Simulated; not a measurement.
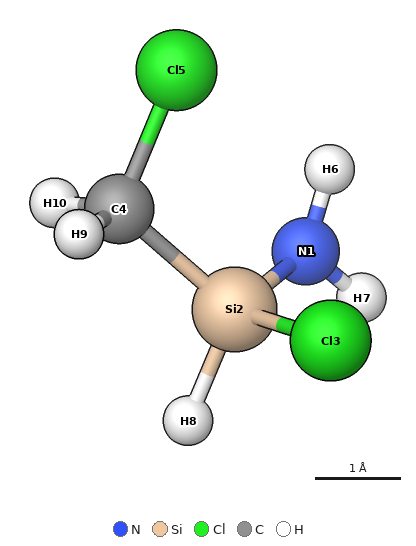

Figure 1. The structure as given in the input (ball-and-stick view, seen at a tilt; atoms are numbered from 1 in the order of the input). Bond lengths as drawn: Cl–Si 2.07 Å, C–Cl 1.79 Å, C–H 1.09 Å, C–Si 1.88 Å, H–N 1.01 Å, H–Si 1.48 Å and N–Si 1.70 Å.

## Molecular dynamics of CH5Cl2NSi (part 1 of 2)

- system: CH5Cl2NSi
- method: RKS BLYP/6-31G*

The geometry comes from this level: PBE0-D4/def2-TZVP. Figures and captions count atoms from 1; the log counts them from 0 in places.

**The program's output**
```
Functional definition: BLYP
  name "BLYP"
  cite "Becke, Phys. Rev. A 38, 3098 (1988) doi:10.1103/PhysRevA.38.3098"
  cite "Lee, Yang & Parr, Phys. Rev. B 37, 785 (1988) doi:10.1103/PhysRevB.37.785"
  parameter beta = 0.0042
  parameter a = 0.04918
  parameter b = 0.132
  parameter c = 0.2533
  parameter d = 0.349
  exchange = b88_x(beta = beta)
  correlation = lyp_c(a = a, b = b, c = c, d = d)
1227 factors; their error is unknown
mean field evaluation 1: about -35519.0152 eV, gradient 7.5e1 eV
mean field evaluation 2: about -35485.7203 eV, gradient 1.3e2 eV
mean field evaluation 4: about -35530.2577 eV, gradient 1.1e1 eV
mean field evaluation 8: about -35530.5403 eV, gradient 2.4e-1 eV
mean field evaluation 16: about -35530.4652 eV, gradient 2.7e-4 eV
mean field -35530.46524364 eV, -1305.7205142894 hartree, gradient 1.8e-5 eV, S^2 0.000000; 0 other end points of the search recorded, 0 dependent functions left out
the calculation of the forces begins
reference -35530.46557370 eV, -1305.7205264190 hartree; 33, 33 occupied and 64, 64 virtual orbitals, 1227 factors
md step     0: t =     0.00 fs  T =  1350.0 K  F+E_penalty+E_count = -35530.46524364 eV  E_kin = 1.745010 eV  (29 SCF iters)
these checks for a lower state are left out or cut short: starts, cluster_reference, orbital_swaps, neighbouring_geometries, increment
1227 factors; their error is unknown
mean field -35529.76196437 eV, -1305.6946692531 hartree, gradient 2.1e-5 eV, S^2 0.000000; 0 other end points of the search recorded, 0 dependent functions left out
[... from here on the field's lines of each further geometry are left out, up to the last ...]
md step     1: t =     2.00 fs  T =  1015.6 K  F+E_penalty+E_count = -35529.76196437 eV  E_kin = 1.312765 eV  (29 SCF iters)
md step     2: t =     4.00 fs  T =   857.8 K  F+E_penalty+E_count = -35529.68169871 eV  E_kin = 1.108731 eV  (28 SCF iters)
md step     3: t =     6.00 fs  T =   461.4 K  F+E_penalty+E_count = -35529.13545022 eV  E_kin = 0.596342 eV  (29 SCF iters)
md step     4: t =     8.00 fs  T =   584.6 K  F+E_penalty+E_count = -35529.20965091 eV  E_kin = 0.755637 eV  (29 SCF iters)
md step     5: t =    10.00 fs  T =   976.5 K  F+E_penalty+E_count = -35529.66235005 eV  E_kin = 1.262213 eV  (29 SCF iters)
md step     6: t =    12.00 fs  T =   866.7 K  F+E_penalty+E_count = -35529.37374962 eV  E_kin = 1.120316 eV  (28 SCF iters)
md step     7: t =    14.00 fs  T =   845.5 K  F+E_penalty+E_count = -35529.61410896 eV  E_kin = 1.092918 eV  (30 SCF iters)
md step     8: t =    16.00 fs  T =   797.7 K  F+E_penalty+E_count = -35529.53137636 eV  E_kin = 1.031064 eV  (29 SCF iters)
md step     9: t =    18.00 fs  T =   831.5 K  F+E_penalty+E_count = -35529.49836441 eV  E_kin = 1.074778 eV  (30 SCF iters)
md step    10: t =    20.00 fs  T =   891.9 K  F+E_penalty+E_count = -35529.84036064 eV  E_kin = 1.152873 eV  (30 SCF iters)
md step    11: t =    22.00 fs  T =  1039.1 K  F+E_penalty+E_count = -35529.99604487 eV  E_kin = 1.343155 eV  (29 SCF iters)
md step    12: t =    24.00 fs  T =  1094.3 K  F+E_penalty+E_count = -35529.84622112 eV  E_kin = 1.414497 eV  (29 SCF iters)
md step    13: t =    26.00 fs  T =  1151.8 K  F+E_penalty+E_count = -35529.86533794 eV  E_kin = 1.488875 eV  (30 SCF iters)
md step    14: t =    28.00 fs  T =   833.6 K  F+E_penalty+E_count = -35529.21648587 eV  E_kin = 1.077479 eV  (30 SCF iters)
md step    15: t =    30.00 fs  T =   706.1 K  F+E_penalty+E_count = -35529.12110039 eV  E_kin = 0.912763 eV  (30 SCF iters)
md step    16: t =    32.00 fs  T =   874.1 K  F+E_penalty+E_count = -35529.39991977 eV  E_kin = 1.129833 eV  (29 SCF iters)
md step    17: t =    34.00 fs  T =   997.2 K  F+E_penalty+E_count = -35529.27589099 eV  E_kin = 1.288986 eV  (29 SCF iters)
md step    18: t =    36.00 fs  T =  1181.9 K  F+E_penalty+E_count = -35529.34099361 eV  E_kin = 1.527753 eV  (30 SCF iters)
md step    19: t =    38.00 fs  T =   960.5 K  F+E_penalty+E_count = -35529.11405555 eV  E_kin = 1.241577 eV  (31 SCF iters)
the calculation of the forces begins
reference -35529.18250570 eV, -1305.6733745395 hartree; 33, 33 occupied and 64, 64 virtual orbitals, 1227 factors
1227 factors; their error is unknown
mean field evaluation 192: about -35529.2635 eV, gradient 8.0e-2 eV
mean field -35529.18216490 eV, -1305.6733620156 hartree, gradient 2.4e-5 eV, S^2 0.000000; 1 other end points of the search recorded, 0 dependent functions left out
the calculation of the forces begins
reference -35529.18250570 eV, -1305.6733745395 hartree; 33, 33 occupied and 64, 64 virtual orbitals, 1227 factors
md step    20: t =    40.00 fs  T =  1038.7 K  F+E_penalty+E_count = -35529.18216490 eV  E_kin = 1.342652 eV  (30 SCF iters)
```

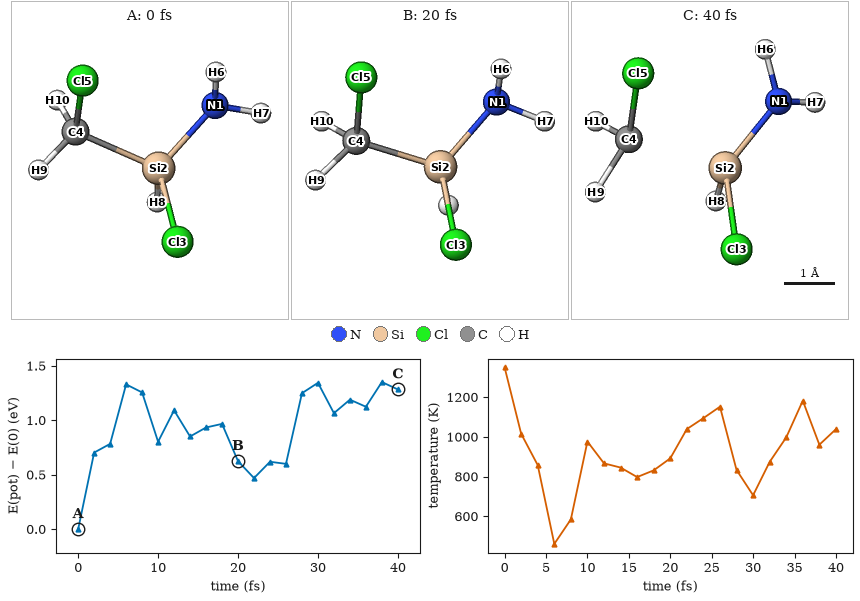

Figure 2. Frames of the molecular dynamics (ball-and-stick, seen at a tilt) above the curves, on which the letters mark them. The trajectory kept here has 21 frames over 40 fs. The temperature starts at 1350 K, ranges from 461 to 1350 K and averages 979 K over the second half. The potential energy ends 1.283 eV above its first value. After an unweighted best fit of the last frame on the first, the root-mean-square displacement is 0.27 Å.

```
Total energy: -35529.18250570 eV, -1305.6733745395 hartree
Atom 0 at    -1.288961     0.630692     0.865150 Å, force     0.630588     0.513370     2.479998 eV/Å
Atom 1 at    -0.467827     0.009928    -0.510409 Å, force     2.208362    -2.379592    -0.205788 eV/Å
Atom 2 at    -0.157886     1.051544    -2.330799 Å, force    -0.515859     0.317320     0.227994 eV/Å
Atom 3 at     1.562013    -0.427700    -0.109978 Å, force    -1.017614    -2.361481    -2.316941 eV/Å
Atom 4 at     2.200611     0.869564     1.000515 Å, force     0.492586    -0.190501    -0.463557 eV/Å
Atom 5 at    -0.802265     0.834457     1.846298 Å, force    -1.097343    -0.385643    -2.807074 eV/Å
Atom 6 at    -2.289305     0.405152     0.990660 Å, force     0.479102     0.163437    -0.048887 eV/Å
Atom 7 at    -1.124900    -1.360142    -0.939605 Å, force     0.278253     1.179576     0.223111 eV/Å
Atom 8 at     2.113362    -0.747032    -1.211651 Å, force    -0.949392     1.981680     2.628339 eV/Å
Atom 9 at     1.720788    -1.453181     0.362307 Å, force    -0.508682     1.161834     0.282804 eV/Å
Dipole moment:    -0.395802    -0.368190     0.448469 e Å
```

**Trajectory as extended XYZ (Å, eV, eV/Å), 20 of the 21 frames kept, from step=0 to step=20**
```
10
Properties=species:S:1:pos:R:3:forces:R:3 step=0 time_fs=0.0 energy=-35530.46524 temperature=1350.0
N    -1.2383    0.6056    0.8207   -0.1234  -0.2245   0.3993
Si   -0.4864   -0.1129   -0.5197   -0.1574  -0.5042  -0.1940
Cl   -0.2324    1.1183   -2.1606    0.0811   0.5027  -0.7550
C     1.2229   -0.6791    0.0040   -0.1840  -0.4818  -0.2220
Cl    2.0913    0.6642    0.7999    0.6569   0.8017   0.5465
H    -0.7215    1.2767    1.3684    0.2837   0.4001   0.3287
H    -2.2217    0.8219    0.8020   -0.5970   0.1398  -0.0001
H    -1.3126   -1.2478   -0.9889   -0.1271  -0.1670  -0.0323
H     1.8243   -1.0014   -0.8456    0.1815  -0.1631  -0.2527
H     1.1575   -1.4968    0.7230   -0.0144  -0.3036   0.1816
10
Properties=species:S:1:pos:R:3:forces:R:3 step=1 time_fs=2.0 energy=-35529.76196 temperature=1015.6
N    -1.2413    0.5920    0.8209   -2.1606  -0.8974  -0.2915
Si   -0.4813   -0.1076   -0.5022   -0.8370  -1.6794  -1.4329
Cl   -0.2394    1.1088   -2.1660    0.0831   0.5394  -0.6941
C     1.2401   -0.6655   -0.0130   -3.2100   2.7004   2.9491
Cl    2.0972    0.6664    0.8045    0.7857   0.8338   0.4089
H    -0.6410    1.2541    1.2455    0.2181   1.4879   1.0895
H    -2.2572    0.8125    0.6780    1.1813   0.2984   0.6233
H    -1.3570   -1.2854   -1.0500    0.6444   0.7080   0.5061
H     1.6561   -0.8941   -0.8668    3.1056  -1.8047  -4.4561
H     1.0920   -1.3987    0.7033    0.1895  -2.1862   1.2977
10
Properties=species:S:1:pos:R:3:forces:R:3 step=2 time_fs=4.0 energy=-35529.68170 temperature=857.8
N    -1.2502    0.5747    0.8219   -0.6389   0.6400   0.8047
Si   -0.4771   -0.1037   -0.4856   -0.9899  -2.2028  -2.4061
Cl   -0.2452    1.0986   -2.1730    0.0646   0.5961  -0.6042
C     1.2469   -0.6404   -0.0239   -1.3941   0.0159  -0.7240
Cl    2.1016    0.6722    0.8079    0.8851   0.8520   0.2990
H    -0.5605    1.2801    1.1737   -1.4956   0.1530   0.3044
H    -2.2409    0.8163    0.5825    1.0056   0.5999   0.8838
H    -1.3662   -1.2896   -1.1055    0.9119   0.9254   0.8165
H     1.6017   -0.8509   -1.0614    0.8971  -0.6392   1.0628
H     1.0470   -1.3909    0.7430    0.7541  -0.9405  -0.4368
10
Properties=species:S:1:pos:R:3:forces:R:3 step=3 time_fs=6.0 energy=-35529.13545 temperature=461.4
N    -1.2577    0.5607    0.8261    1.0839   1.1700   1.5461
Si   -0.4716   -0.1018   -0.4739   -0.8750  -2.2921  -3.0160
Cl   -0.2495    1.0884   -2.1794    0.0531   0.7181  -0.5483
C     1.2524   -0.6160   -0.0372   -1.0215  -1.5031  -1.6799
Cl    2.1050    0.6799    0.8119    0.9221   0.8266   0.2010
H    -0.5464    1.3064    1.1318   -1.9450  -0.4627   0.1516
H    -2.1859    0.8407    0.5381   -0.4943   0.9293   0.5503
H    -1.3479   -1.2558   -1.1630    0.8841   0.7807   1.0215
H     1.5852   -0.8231   -1.2250    0.2867  -0.2378   3.4262
H     1.0374   -1.4054    0.7724    1.1059   0.0710  -1.6525
10
Properties=species:S:1:pos:R:3:forces:R:3 step=4 time_fs=8.0 energy=-35529.20965 temperature=584.6
N    -1.2597    0.5511    0.8337    0.0565   0.8480   1.2912
Si   -0.4652   -0.1008   -0.4670   -0.8421  -1.9437  -3.2557
Cl   -0.2507    1.0771   -2.1858    0.0686   0.8755  -0.5374
C     1.2536   -0.5993   -0.0562   -0.6685  -1.7577  -1.3781
Cl    2.1089    0.6900    0.8178    0.8204   0.6777   0.0802
H    -0.6217    1.3189    1.0987   -0.6146   0.2583   0.6666
H    -2.1520    0.9029    0.5236   -0.8312   0.5594   0.3236
H    -1.3142   -1.1947   -1.2073    0.6477   0.3613   1.0781
H     1.5868   -0.8072   -1.2489    0.2609  -0.1480   3.4680
H     1.0579   -1.4132    0.7458    1.1023   0.2694  -1.7364
10
Properties=species:S:1:pos:R:3:forces:R:3 step=5 time_fs=10.0 energy=-35529.66235 temperature=976.5
N    -1.2593    0.5421    0.8415   -2.4153   1.1357   0.6113
Si   -0.4594   -0.0993   -0.4639   -0.7223  -0.9811  -2.9922
Cl   -0.2507    1.0652   -2.1916    0.1186   1.0436  -0.5864
C     1.2483   -0.5882   -0.0835   -0.2747  -0.9114   0.0659
Cl    2.1109    0.7037    0.8269    0.5948   0.4030  -0.0892
H    -0.7243    1.3467    1.0913    0.9177   1.0755   1.1572
H    -2.1509    0.9902    0.5217    0.1817  -0.6944   0.4532
H    -1.2679   -1.1084   -1.2183    0.0505  -0.5152   0.7634
H     1.5980   -0.8100   -1.1343    0.7936  -0.2061   1.3067
H     1.1184   -1.4121    0.6484    0.7553  -0.3495  -0.6899
10
Properties=species:S:1:pos:R:3:forces:R:3 step=6 time_fs=12.0 energy=-35529.37375 temperature=866.7
N    -1.2638    0.5335    0.8487   -2.0472   2.9924   1.0342
Si   -0.4550   -0.0949   -0.4663   -0.1204   0.4437  -2.0109
Cl   -0.2509    1.0523   -2.1970    0.1762   1.2164  -0.7261
C     1.2431   -0.5787   -0.1122   -1.4104   1.6824   4.0427
Cl    2.1117    0.7191    0.8374    0.3478   0.0741  -0.2417
H    -0.7906    1.4063    1.1433    0.6265  -0.4831   0.6685
H    -2.1468    1.0323    0.5342    0.2672  -1.2916   0.2835
H    -1.2347   -1.0189   -1.1905   -0.9645  -1.8272  -0.0411
H     1.6379   -0.8296   -0.9785    2.8684  -0.9603  -4.3449
H     1.2062   -1.4121    0.5135    0.2564  -1.8469   1.3359
10
Properties=species:S:1:pos:R:3:forces:R:3 step=7 time_fs=14.0 energy=-35529.61411 temperature=845.5
N    -1.2730    0.5310    0.8569   -0.4375   3.3682   1.6798
Si   -0.4510   -0.0884   -0.4688   -0.1138   0.9074  -1.5251
Cl   -0.2495    1.0419   -2.2032    0.1507   1.2583  -0.7874
C     1.2375   -0.5663   -0.1250    1.7453  -0.5088   0.5568
Cl    2.1136    0.7356    0.8481    0.1259  -0.1595  -0.2742
H    -0.8388    1.4413    1.2168    0.3558  -1.5680   0.1258
H    -2.1315    1.0094    0.5584   -0.8298  -0.8478  -0.2040
H    -1.2508   -0.9976   -1.1492   -1.2550  -2.1546  -0.2997
H     1.7897   -0.8914   -1.0036    0.3932   0.7389  -0.6478
H     1.3038   -1.4679    0.4333   -0.1348  -1.0342   1.3758
```

Run time: the run behind this (10 atoms in its input) took 23 s of wall time on 4 threads of Arm Neoverse V2. Command: `dft run in.yaml --threads 4 --pin off --events-out ev --progress --plain --max-ram 10444MiB`. The host was shared, so the time is rough. The program was a development build.
